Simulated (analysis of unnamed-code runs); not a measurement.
# Formation energy of V_Cl(1) in Li₂CdCl₄

A Cl vacancy (V_Cl(1)) in Li₂CdCl₄ (Imma), in a supercell of 56 atoms. The total energies were computed with PBEsol in Quantum ESPRESSO. The number in brackets tells inequivalent sites apart, in the order of the run's input. Formation energies are given with chemical potentials of the pure elements. For Cl this is the Cl-rich limit, where the defect costs the most; other conditions shift all charge states alike. The solid line is the lowest formation energy, dotted lines continue each charge state, and the slope is the charge.

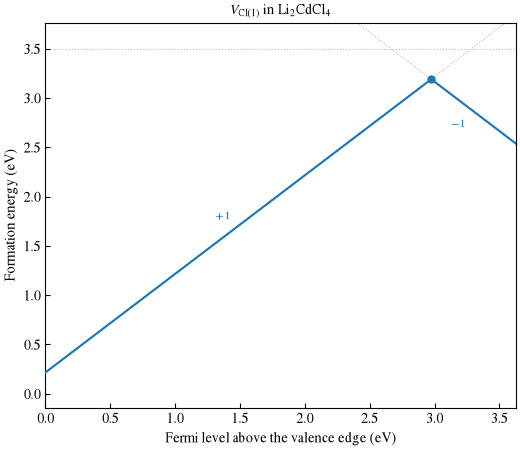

**Which charge state is the lowest with the Fermi level 2.2 eV above the valence edge, and what does the defect cost there?** +1, at 2.42 eV.

**Where is the level ε(+1/−1)?** 2.97 eV above the valence edge, which is 0.65 eV below the conduction edge.

**Does it act as a donor or an acceptor when the Fermi level is in the middle of the gap?** As a donor: it is positively charged.

Charge states from +1 to −1 were run. Charged states carry corrections for the periodic images and the potential's zero, of up to 0.39 eV. The gap of 3.63 eV is that of PBEsol, which is as a rule too small; with a hybrid functional levels can move by an eV or more too. Whether Li₂CdCl₄ takes this structure at room conditions isn't tested here.

Wall times in the study that this comes from, which may hold more runs than are used here (Li16Cd8Cl31, 55 atoms), on shared hosts:

| program | run | level | charge | k-mesh | cutoff | hardware | wall time |
| --- | --- | --- | --- | --- | --- | --- | --- |
| unnamed code | relaxation of atoms | PBEsol | -1 | 1×1×1 | 420 eV | 2 threads of Arm Neoverse V2 | 5.1 min |
| unnamed code | relaxation of atoms | PBEsol, spin-polarised | 0 | 1×1×1 | 420 eV | 2 threads of Arm Neoverse V2 | 7.2 min |
| unnamed code | relaxation of atoms | PBEsol | +1 | 1×1×1 | 420 eV | 2 threads of Arm Neoverse V2 | 4.1 min |
